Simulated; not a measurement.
# Thermal conductivity of PbSe

Clausthalite (PbSe) in the cubic space group Fm3̄m, with a = 6.178 Å. r²SCAN force constants from the program, at the computed lattice constants; third-order terms from a 3 × 3 × 3 supercell, between atoms up to 4.5 Å apart, 17 × 17 × 17 phonon wavevectors.

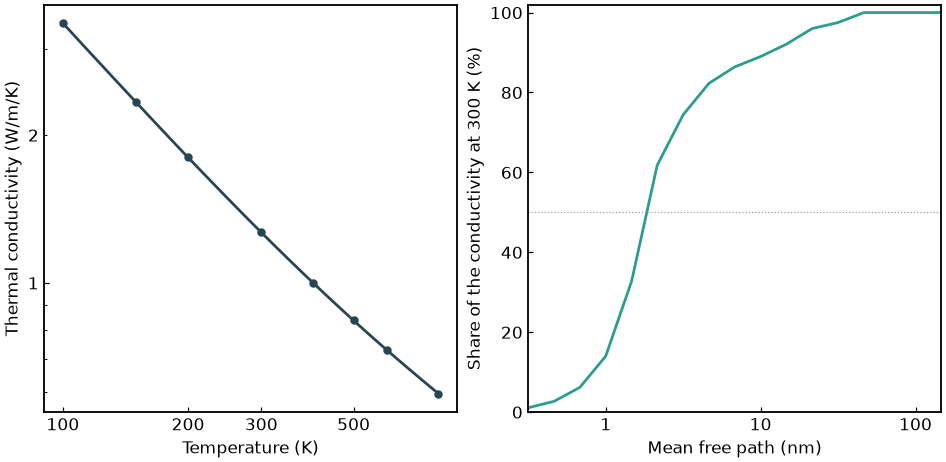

At 300 K the lattice conducts 1.3 W/m/K. From 300 K up the conductivity falls as T to the power −0.77, near but not exactly 1/T. In the relaxation-time approximation half of the heat at 300 K is carried by phonons with mean free paths under 1.8 nm. A film or grain of 2 nm would therefore conduct clearly worse than the bulk. Steps at the longest paths come from the finite mesh of wavevectors. Heat carried by coherences between modes is counted too, which can flatten the curve where phonons are strongly damped. Three-phonon scattering and scattering by natural isotopes are included, solved beyond the relaxation-time approximation. Four-phonon processes, which would lower the values, aren't included, nor are surfaces and defects, which limit real samples at low temperature.

The lowest polar modes of PbSe at the zone centre depend strongly on volume, functional and k-points, so their values here are no measure of the real ones.

Measured cost: 2.7 min on 1 × NVIDIA GB200 with 18 threads of Arm Neoverse V2, shared host (finite-displacement phonons and thermal conductivity, r2SCAN, PbSe, 2 atoms in the unit cell, k-mesh 6×6×6, cutoff 500 eV, q-mesh 6×6×6, third-order supercell 3×3×3, dense mesh 17×17×17).
